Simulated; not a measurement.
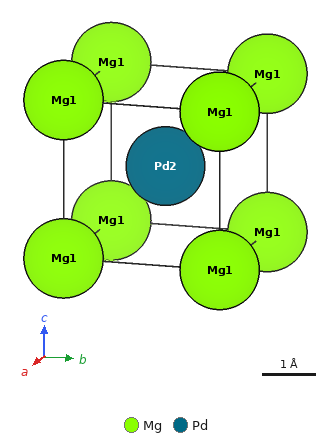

Fig. 1: The structure as given in the input (spheres-only view of the cell of the calculation, seen slightly off an axis; atoms are numbered from 1 in the order of the input). An atom can appear more than once, as a periodic image.

# Single-point calculation, with input and output: MgPd

MgPd (Pm-3m, 2 atoms in the cell), computed with DFT LDA, scalar-relativistic, plane waves, PAW, no spin polarisation.

The structure derives from an entry of the Crystallography Open Database. It belongs to a series of runs on one base structure; here: volume × 1.02, shape and atoms relaxed. Figures and captions count atoms from 1; the log counts them from 0 in places.

## Input
```yaml
crystal:
  lattice:
    - [3.1236097083, 0.0, 0.0]
    - [0.0, 3.1236097083, 0.0]
    - [0.0, 0.0, 3.1236097083]
  atoms:
    - { symbol: Mg, position: [0.0, 0.0, 0.0] }
    - { symbol: Pd, position: [0.5, 0.5, 0.5] }
basis:
  ecutwfc: 420
kpoints:
  mp_grid: { grid: [14, 14, 14] }
hamiltonian:
  xc: lda
scf:
  occupations: { method: fermi_dirac, width: 0.15 }
output:
  forces: true
  stress: true
  eigenvalues: true
```

Hardware: 1 thread of Arm Neoverse V2, 24 GiB of memory available, shared host.

Command:
```bash
dft run input.yaml --threads 1 --pin off --max-ram 3072MiB --backend cpu --events-out ev --progress --plain --runs-dir out
```

## Output
```
Engine: dft, aarch64-unknown-linux-gnu
Pseudopotentials: kind: paw
Pseudopotential: Mg, paw, valence charge 10, recommended cutoff 420 eV (normal), Mg.paw
Pseudopotential: Pd, paw, valence charge 18, recommended cutoff 420 eV (normal), Pd.paw
Functional definition: SPW92
  exchange = slater_x
  correlation = pw_c
Crystal: 2 atoms, lattice volume = 30.477 Å³
Basis set: ecut = 420 eV, 619 PW (Γ)
Bands: 18, of which v1, the nominal top of the filled ones, is band 14 counted from 1 (13 counted from 0)
Symmetry: 48 space group operations
Space group: Pm-3m (ITA 221), of the structure as read, at distance tolerance 3.1e-5 Å
k-points: 120 of 2744
Non-local potential: Mg, projectors of the file, l = 0: 3, l = 1: 2, l = 2: 1
Non-local potential: Pd, projectors of the file, l = 0: 2, l = 1: 2, l = 2: 2, l = 3: 1
PAW form: soft (Blöchl's): semilocal exchange-correlation on the pseudo side does not see the compensation charge
PAW frozen core: Mg, regenerated for the run's functional, and the local potential with it (the file was generated under x = pbe(κ = 0.804, μ = 0.2195149727645171), c = pbe(β = 0.06672455060314922))
PAW frozen core: Pd, regenerated for the run's functional, and the local potential with it (the file was generated under x = pbe(κ = 0.804, μ = 0.2195149727645171), c = pbe(β = 0.06672455060314922))
PAW one-centre angular grid: Mg, 110 points (default); XC on 64 Gauss nodes
PAW one-centre angular grid: Pd, 590 points (default); XC on 64 Gauss nodes
Initial density: superposition of atomic densities (neutral atoms: chi_scale 0, normalization atom), corrected by the library's trained network
Initial wavefunctions: pseudopotential atomic-orbital guess
Functional: x = slater, c = lda
SCF iter   1: F=—  HF=-8747.689972 eV  |F-HF|=—  |Δ(HF+E_count)|=         —  Δρ=1.16e-2  dr2=3.37e-2  ethr=1.77e-3  ⟨swp⟩=5.0  Hψ=9882  notcnv=0
preconditioner: auto → none  [metal: Δε(μ)=0.065 eV  Ē_g=9.447 eV  σ=0.150 eV  W_gap=0.11  n_scr=6 (ndim 8)  ℏωp=23.3 eV  f_vac=0.000  D(μ)=0.72/eV (n_scr^D=6)  sad-step TF]
SCF iter   2: F=—  HF=-8747.681182 eV  |F-HF|=—  |Δ(HF+E_count)|=   8.79e-3  Δρ=5.63e-3  dr2=9.42e-3  ethr=1.20e-4  ⟨swp⟩=1.4  Hψ=3615  notcnv=0
SCF iter   3: F=—  HF=-8747.678901 eV  |F-HF|=—  |Δ(HF+E_count)|=   2.28e-3  Δρ=6.61e-4  dr2=4.46e-5  ethr=3.36e-5  ⟨swp⟩=2.3  Hψ=2968  notcnv=0
SCF iter   4: F=—  HF=-8747.678890 eV  |F-HF|=—  |Δ(HF+E_count)|=   1.11e-5  Δρ=1.71e-4  dr2=8.21e-6  ethr=1.59e-7  ⟨swp⟩=2.0  Hψ=3773  notcnv=0
iter 5 did not close the SCF: its close was put off for the readings that it lacked (scf_convergence_deferred on its scf_iter line)
SCF iter   5: F=-8747.678889 eV  HF=-8747.678889 eV  |F-HF|=1.15e-8  |Δ(HF+E_count)|=   8.57e-7  Δρ=2.58e-5  dr2=9.27e-8  ethr=2.93e-8  ⟨swp⟩=2.0  Hψ=2658  notcnv=0
SCF iter   6: F=-8747.678889 eV  HF=-8747.678889 eV  |F-HF|=1.13e-10  |Δ(HF+E_count)|=   2.37e-8  Δρ=1.47e-6  dr2=3.81e-10  ethr=3.31e-10  ⟨swp⟩=2.1  Hψ=7760  notcnv=0
SCF 1 converged in 6 iterations: F = -8747.678889 eV  dr2 = 3.81e-10
  greatest PAW one-centre occupation: 1.000 electrons in one spin orbital (limit 2), on the Mg atom at site 0 (counted from 0), in its partial waves of l = 1
```

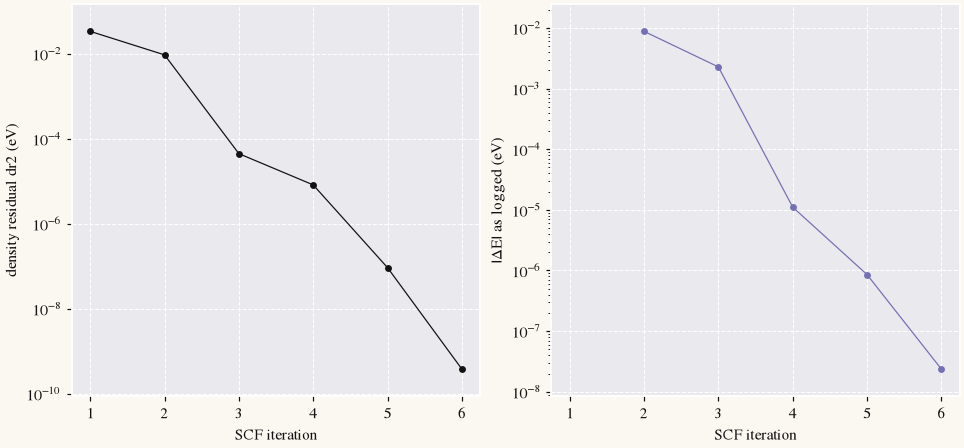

Fig. 2: Convergence of the self-consistent field: density residual dr2 and size of the energy change against the SCF iteration. The residual falls at every step.

```
SCF converged after 6 iterations
Free energy (F): -8747.678889 eV
Harris-Foulkes:  -8747.678889 eV  (|F-HF|=1.13e-10)
Internal energy: -8747.626264 eV  (E = F + TS)
E sigma→0 (E₀):  -8747.652577 eV
Entropy (-TS):   -0.052625 eV (-26.313 meV/atom)
Fermi energy:    14.004392 eV
--- Per-component energies (eV) ---
  E_band       = -515.780618
  E_kinetic    = 593.405140
  E_local      = -3443.721105  (includes V_loc(G=0)·N_el)
  E_nonlocal   = 318.716048
  E_hartree    = 1313.601531
  E_xc         = -198.029549
  E_vxc        = -250.809049  (∫ρ·V_xc dr)
  E_paw        = -3894.082330  (= ΣΔE_a)
  E_vpaw       = -360.574336  (= ΣTr[D̂ρ^β])
  E_aug_tail   = 0.000200  (compensation charges beyond the density's cutoff)
  E_ewald      = -3438.347412
  E_core_change = 0.831213  (= ΣΔE_core)
  E_smearing   = -0.052625  (= −TS)
  E_closure    = -0.000000  (closes the sum)
  Σ components = -8747.678889   (vs F -8747.678889, Δ=0.00e0)
--- Forces (eV/Å), atoms counted from 1 ---
  atom   1  Mg    -0.00000000     0.00000000     0.00000000
  atom   2  Pd     0.00000000    -0.00000000    -0.00000000
  max |Σ_I F_I| component: 3.36e-29 eV/Å
--- Stress (GPa, compression-positive) ---
       -2.190299      -0.000000       0.000000
       -0.000000      -2.190299       0.000000
        0.000000       0.000000      -2.190299
  P = ⅓ Tr σ = -2.1903 GPa (-21.903 kbar)
--- Band table (eV; the first three rows and the last of 120) ---
  k-point 0: bands = ["-70.3942", "-60.2723", "-36.1708", "-36.1708", "-36.1708", "-27.6932", "-27.6932", "-27.6932", "6.1270", "9.7471", "9.7471", "11.8572", "11.8572", "11.8572", "21.0938", "21.0938", "21.0938", "24.0231"]
  k-point 1: bands = ["-70.3941", "-60.2722", "-36.1735", "-36.1705", "-36.1705", "-27.6945", "-27.6932", "-27.6932", "6.2145", "9.7649", "9.7855", "11.8113", "11.8113", "11.8624", "20.3441", "21.2140", "21.2140", "23.9510"]
  k-point 2: bands = ["-70.3936", "-60.2720", "-36.1810", "-36.1698", "-36.1698", "-27.6980", "-27.6931", "-27.6931", "6.4724", "9.8151", "9.8943", "11.6868", "11.6868", "11.8771", "18.9402", "21.5595", "21.5595", "23.7482"]
  k-point 119: bands = ["-70.3849", "-60.2679", "-36.2151", "-36.2151", "-36.2151", "-27.7141", "-27.7141", "-27.7141", "9.5907", "9.5907", "9.5907", "12.6418", "12.6418", "17.3970", "17.3970", "17.3970", "20.3779", "21.3367"]
```

## Key numbers

| quantity | value |
| --- | --- |
| outcome | converged |
| space group (tolerance 0.01 Å) | Pm-3m (221) |
| electrons treated | 28 |
| free energy | −8747.6789 eV |
| Fermi energy | 14.004 eV |
| gap on the k-point mesh | none (metallic) |
| pressure | −2.19 GPa |
| largest force (length of the vector) | under 0.001 eV/Å |
| wall time | 2.5 s |
| peak memory | 0.32 GiB |

Results for this metal are sensitive to the k-point mesh.
